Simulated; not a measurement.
# ZnO (P6_3mc): S_O, q = 0, part 2 of 2

Wanted: the geometry of S_O at charge 0 in ZnO (P6_3mc), and the states that it brings. We take a cell of 72 host atoms with 1 O taken out and 1 S put in.

Plane-wave PAW DFT, r2SCAN; relaxation and single points of a defect supercell.

So far: Set-up; Geometry, r2SCAN.

### 2. Geometry, r2SCAN (continued)

Level of this step: plane-wave PAW DFT, r2SCAN; relaxation of all atoms of a defect supercell; PAW set soft_1.

Step by step:

```
step  energy less that of the first step (eV)  largest force component (eV/Å)
   1                                   0.0000                          6.2502
   2                                  -2.5968                          1.7991
   3                                  -3.3383                          0.1136
   4                                  -3.3418                          0.0311
   5                                  -3.3398                          0.0313
   6                                  -3.3423                          0.0061
```

Relaxation step 5 was tried and not accepted.

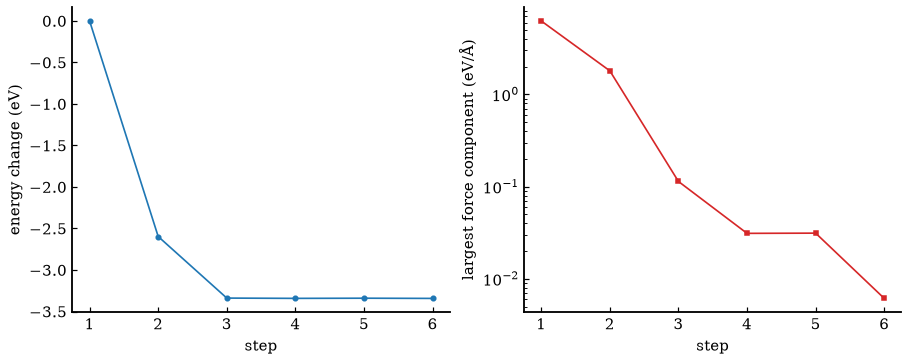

Energy and largest force along the relaxation.

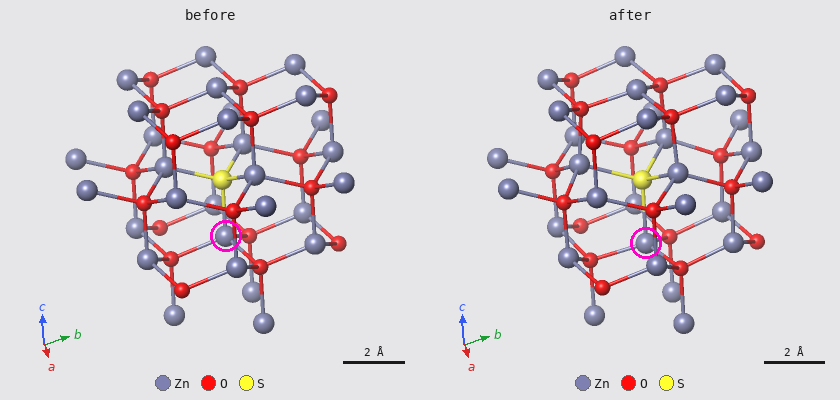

Before and after: the atoms that start within 5 Å of the centre. Zn33, which moves most, is ringed if it is among them.

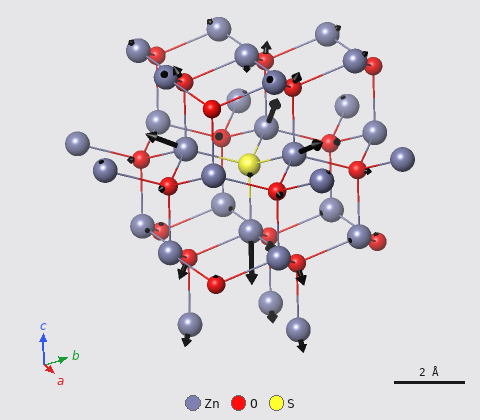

Displacements in the relaxation from the typed sites near the centre, exaggerated, the mean shift taken out; the longest in the cell stands for 0.30 Å.

The atoms that moved most (Å, from the sites as typed, ahead of the random displacement, the mean shift of all atoms taken out):

```
atom      dx      dy      dz  length
Zn33   0.004  -0.003  -0.304   0.304
Zn38  -0.197   0.113   0.103   0.249
Zn30  -0.002  -0.218   0.101   0.240
Zn62   0.187   0.111   0.101   0.240
 O60   0.042   0.022  -0.099   0.110
 O28   0.003  -0.048  -0.099   0.110
 O36  -0.037   0.021  -0.098   0.107
Zn34  -0.024   0.014  -0.089   0.093
```

The largest force component ends at 0.0061 eV/Å, within the tolerance of 0.02 eV/Å. The energy fell by 3.34 eV, counted from the randomly displaced start.

Neighbours of S35 at the end:

```
atom  distance (Å)
Zn30         2.223
Zn62         2.223
Zn38         2.225
Zn33         2.248
Zn37         3.217
 O36         3.280
 O11         3.283
 O43         3.283
  O3         3.283
 O67         3.284
 O59         3.286
 O27         3.287
 O28         3.289
 O60         3.289
 O40         3.320
 O64         3.327
```

### 3. Single point on the relaxed structure

Defect states can disperse in a cell of this size, so the energy is taken again at a 2×2×2 shifted mesh, on the relaxed structure. This run also reports how far each state near the gap is spread.

The sampling is now a 2×2×2 shifted mesh.

q0.point/input.yaml

```yaml
crystal:
  checkpoint: "../q0.relax.run"
  host: checkpoint
basis:
  ecutwfc: 500
  xc_grid: 2
hamiltonian:
  xc: r2scan
  pseudopotentials: { kind: paw, paw: { folder: soft_1 } }
kpoints:
  mp_grid: { grid: [2, 2, 2], shift: [0.5, 0.5, 0.5] }
scf:
  occupations: { method: fermi_dirac, width: 0.01 }
  max_iter: 80
output:
  forces: true
  eigenvalues: true
  charged_corrections:
    epsilon: [5.3, 5.3, 5.34]
    static_epsilon: [10.07, 10.07, 10.93]
    defect_position: [0.555556, 0.444444, 0.439946]
  eigenstates: { localisation: true }
  populations: true
  band_densities: [{ bands: [v1, v1] }, { bands: [c1, c1] }]
  write_density: true
  write_potential: true
  volumetric_format: npy
  elf: true
checkpoint:
  read: "../q0.relax.run"
  write: "../q0.point.run"
  compress: false
  write_wavefunctions: false
  write_every: 100000
```

Started as:

```console
> dft run input.yaml --threads 4 --pin off --max-ram 15073MiB --backend cpu --events-out ev --progress --plain --runs-dir out
```

Numbers of over 12 decimals in the logs are rounded to 6 here.

Output:

```text
[...]
crystal.checkpoint: the structure is that of <dir>, a `relax` run, at its step 6: its result, under r2scan at a charge of 0 e; 72 atoms read, 0 with a starting moment; crystal.structure_sha256 for this input is
[...]
Crystal: 72 atoms, lattice volume = 850.248 Å³
Basis set: ecut = 500 eV, 21561 PW (Γ), exchange–correlation on 144×144×160 points (8 copies of the dense FFT grid, shifted against one another)
Bands: 396, of which v1, the nominal top of the filled ones, is band 324 counted from 1 (323 counted from 0)
Symmetry: 1 space group operations
[...]
k-points: 4 of 8 (time reversal used)
[...]
Stability of the state it starts from, as read at its close in the unpolarized treatment: not read negative (Ritz values of 1 − χ₀K, real part plus size of imaginary part, from 0.95 to 1.1, by its mixing steps under no symmetry)
[...]
SCF iter   8: F=-140555.231377 eV  HF=-140555.231377 eV  |F-HF|=2.47e-9  |Δ(HF+E_count)|=   1.64e-8  Δρ=7.05e-7  dr2=5.26e-9  dr2_τ=9.26e-11  ethr=1.54e-11  ⟨swp⟩=8.0  Hψ=10370  notcnv=0
SCF 1 converged in 8 iterations: F = -140555.231377 eV  dr2 = 5.26e-9
[...]
SCF converged after 8 iterations
Free energy (F): -140555.231377 eV
[...]
Internal energy: -140555.231377 eV  (E = F + TS)
E sigma→0 (E₀):  -140555.231377 eV
Fermi energy:    8.124758 eV
[...]
--- Forces (eV/Å), atoms counted from 1 ---
  atom   1  Zn    -0.00595236     0.00803263     0.00475924
  atom   2  Zn     0.00779796    -0.00414306     0.00608253
  [... 24 atoms left out ...]
  atom  27  O     -0.00525920     0.00161371    -0.00452398
  [... 2 atoms left out ...]
  atom  30  Zn     0.00903202    -0.00395092     0.00431012
  [... 2 atoms left out ...]
  atom  33  Zn    -0.00878685     0.00683615     0.00207749
  [... 1 atom left out ...]
  atom  35  S      0.00122735    -0.00017608    -0.00299585
  [... 1 atom left out ...]
  atom  37  Zn    -0.00643978     0.00451235    -0.00071338
  atom  38  Zn     0.01146062    -0.00446599     0.00281055
  [... 4 atoms left out ...]
  atom  43  O     -0.00144519    -0.00664652    -0.00679982
  [... 15 atoms left out ...]
  atom  59  O     -0.00497781     0.00131927    -0.00594032
  [... 2 atoms left out ...]
  atom  62  Zn     0.00607964    -0.00617119     0.00713800
  [... 4 atoms left out ...]
  atom  67  O     -0.00323689     0.00378303    -0.00697707
  [... 5 atoms left out ...]
  max |Σ_I F_I| component: 1.01e-2 eV/Å
--- Band table (eV) ---
[...]
[... further k-points left out ...]
--- Löwdin populations: 72 sites ---
  site symbol       q [e]
     0     Zn     10.5154
     1     Zn     10.5165
  [... 24 atoms left out ...]
    26      O      7.3177
  [... 2 atoms left out ...]
    29     Zn     10.5514
  [... 2 atoms left out ...]
    32     Zn     10.5485
  [... 1 atom left out ...]
    34      S      7.1596
  [... 1 atom left out ...]
    36     Zn     10.5181
    37     Zn     10.5514
  [... 4 atoms left out ...]
    42      O      7.3175
  [... 15 atoms left out ...]
    58      O      7.3176
  [... 2 atoms left out ...]
    61     Zn     10.5514
  [... 4 atoms left out ...]
    66      O      7.3177
  [... 5 atoms left out ...]
  spilling = 0.009261 (of n_electrons = 648.000000)
--- Band densities, each state counted as filled ---
  window                                       electrons  max residual (eV)  cut levels
  bands: [v1, v1]                               2.000000             1.0e-9           0
  bands: [c1, c1]                               2.000000             5.9e-5           0
```

It took 3.2 min on 4 threads of Arm Neoverse V2, shared host; peak memory 7.4 GiB.

Under r2SCAN at a 2×2×2 shifted mesh the largest force component on this structure is 0.01 eV/Å.

From eigenstates.tsv, first k-point; energies on the run's zero. The participation number counts the atoms that a state is spread over, of 72; bands count from 0.

```
spin  band  energy (eV)  occupation  participation  largest share on  share
both   318        6.625        2.00           53.3               O63   0.04
both   319        6.696        2.00           55.9               S35   0.04
both   320        6.740        2.00           41.7               S35   0.09
both   321        6.757        2.00           35.2               S35   0.11
both   322        6.876        2.00           30.4               S35   0.12
both   323        6.968        2.00           25.7               S35   0.13
both   324        9.757        0.00           70.9               O24   0.02
both   325       10.592        0.00           59.6               O48   0.03
both   326       10.677        0.00           58.2               O39   0.03
both   327       10.924        0.00           68.4               O20   0.02
both   328       11.497        0.00           58.0               O52   0.03
```

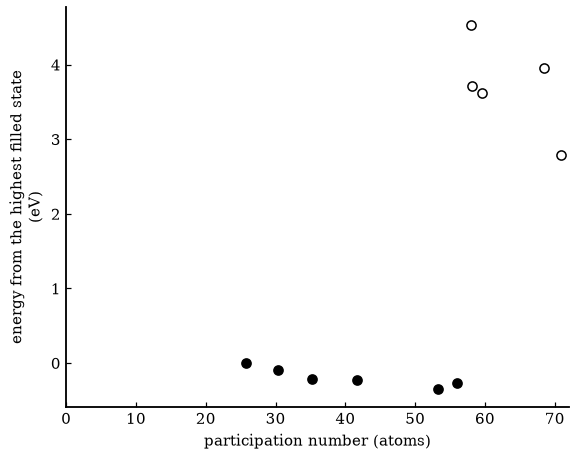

States next to the filling edge at the first k-point: energy against spread. Filled marks are occupied, open marks empty.

Under r2SCAN at the first k-point of a 2×2×2 shifted mesh, the highest filled state is spread over 26 of 72 atoms, and the lowest empty one, 2.79 eV above it, is spread over 71 of 72 atoms.

Löwdin populations of the atoms near the centre, and their excess over far atoms of the same element, which can also hold differences between inequivalent host sites (the log counts sites from 0):

```
atom  distance from the centre (Å)  electrons  excess
 S35                          0.04      7.160       -
Zn62                          2.21     10.551   0.035
Zn30                          2.21     10.551   0.035
Zn38                          2.22     10.551   0.035
Zn33                          2.28     10.549   0.032
Zn37                          3.18     10.518   0.001
 O59                          3.28      7.318  -0.001
 O67                          3.28      7.318   0.000
```

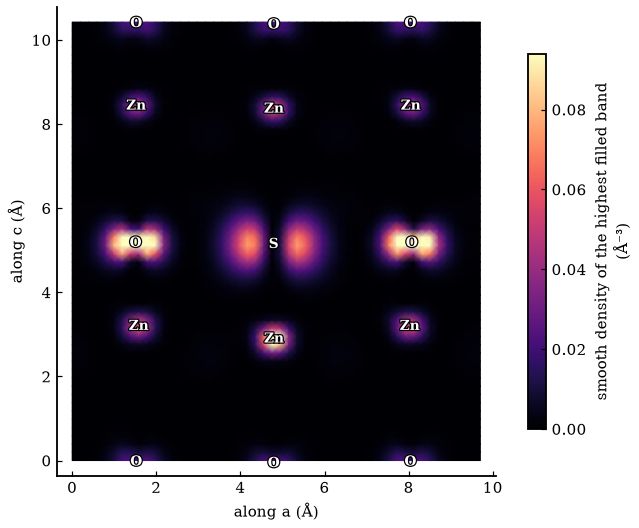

Smooth density of the highest filled band in the ac plane at fractional y = 0.444, through the centre, with atoms of Zn and O and S within 0.45 Å of it.

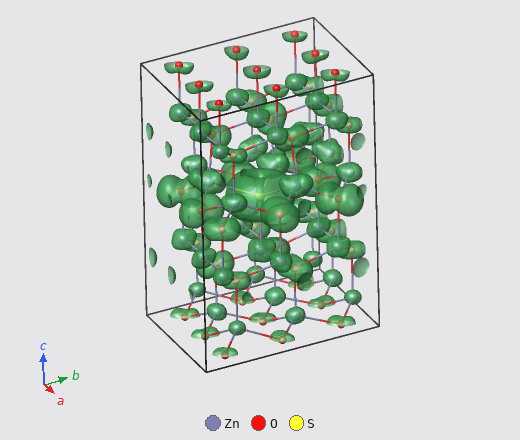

Surface of smooth density of the highest filled band = 0.0084 Å⁻³, which holds about 70 % of the integral of its size.

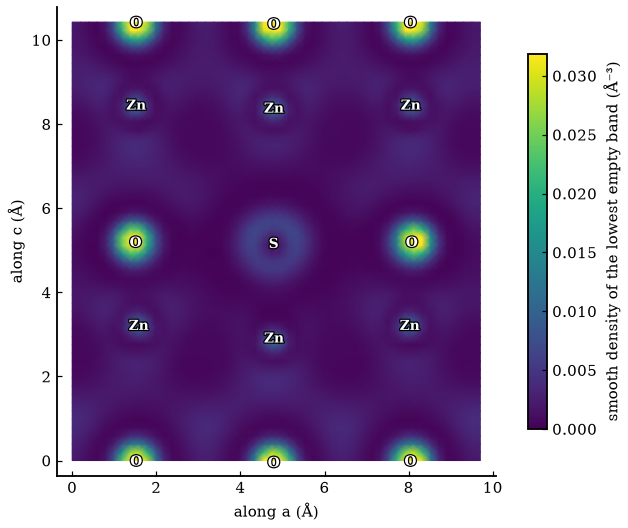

Smooth density of the lowest empty band in the ac plane at fractional y = 0.444, through the centre, with atoms of Zn and O and S within 0.45 Å of it.

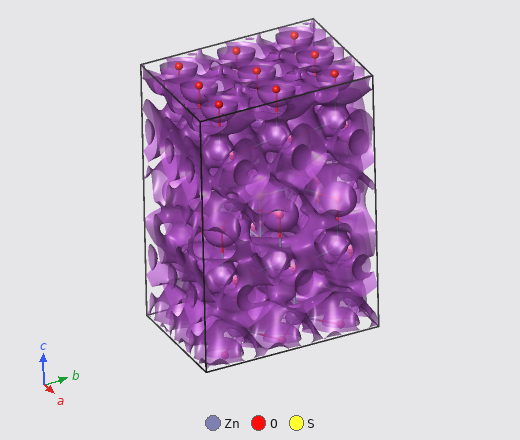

Surface of smooth density of the lowest empty band = 0.002 Å⁻³, which holds about 70 % of the integral of its size.

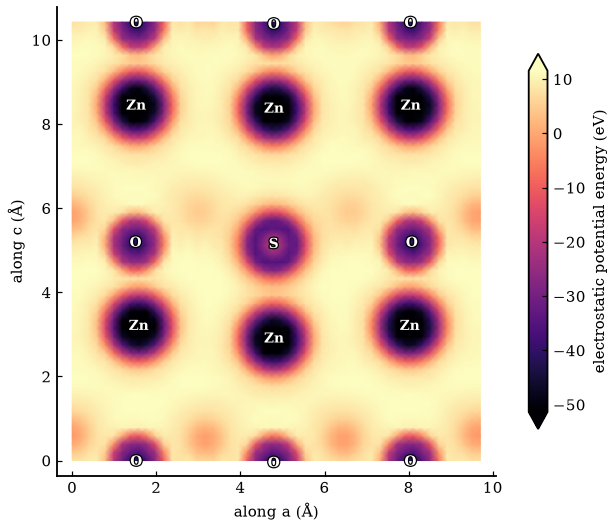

Electrostatic potential energy in the ac plane at fractional y = 0.444, through the centre, with atoms of Zn and O and S within 0.45 Å of it. With pseudopotentials it is smooth inside the atoms' cores, unlike the true potential.

From the caveats of place-levels on the r2SCAN run of this state at a 2×2×2 shifted mesh, each cut to its opening words:

- charge 0: its displacements don't fall off away from the defect: farther atoms stand 0.025 Å off the host's places

### 4. What came out

```
charge                                                                 : 0
total moment                                                           : none, the run has no spin polarisation
energy gained in the first finished relaxation of this state as set up : 3.34 eV, from the randomly displaced start
largest displacement from the ideal sites                              : 0.30 Å
neighbours of S35                                                      : Zn 2.22, Zn 2.22, Zn 2.22, Zn 2.25, Zn 3.22, O 3.28, O 3.28, O 3.28, O 3.28, O 3.28, O 3.29, O 3.29, O 3.29, O 3.29 Å
move of S35 off its site                                               : 0.03 Å
highest filled state at the first k-point                              : spread over 26 of 72 atoms
lowest empty state at the first k-point                                : 2.79 eV above it, spread over 71 of 72 atoms
```

**Reading.** At charge 0 the cell relaxes by 3.34 eV from its start (a figure that depends in part on that start) in its first finished relaxation; after the last one (r2SCAN) atoms stand up to 0.30 Å from the ideal sites; at the first k-point the highest filled state is spread over 26 of 72 atoms and the lowest empty one lies 2.79 eV above it. place-levels (r2SCAN) holds charge 0 at 0 μB, and puts (+1/0) at 0.00 eV (with band filling) and (0/−1) at 1.26 eV (with band filling) above the valence top, with a gap of 1.23 eV. The energy fell by 3.342 eV from the randomly displaced start; against the sites as typed, Zn33 ends farthest off, by 0.30 Å, once the mean shift is taken out. Keep in mind: r2SCAN makes the gap too small and tends to spread out bound carriers.

[Logs are printed without paths, hosts, clocks, repeated set-up lines and the standing remarks that a program may print on its own settings, such as how far it seeks lower states.]

[Hosts, paths, dates, database ids (printed as entryN), source tags and the programs' standing remarks are cut or masked in the printed files.]

[A defect's name tells the site on which it was built; relaxed atoms can leave that site.]

[For some hosts the program warned that the k-mesh of the response run may be too coarse for force constants and the static dielectric constant; such warnings are not shown here.]
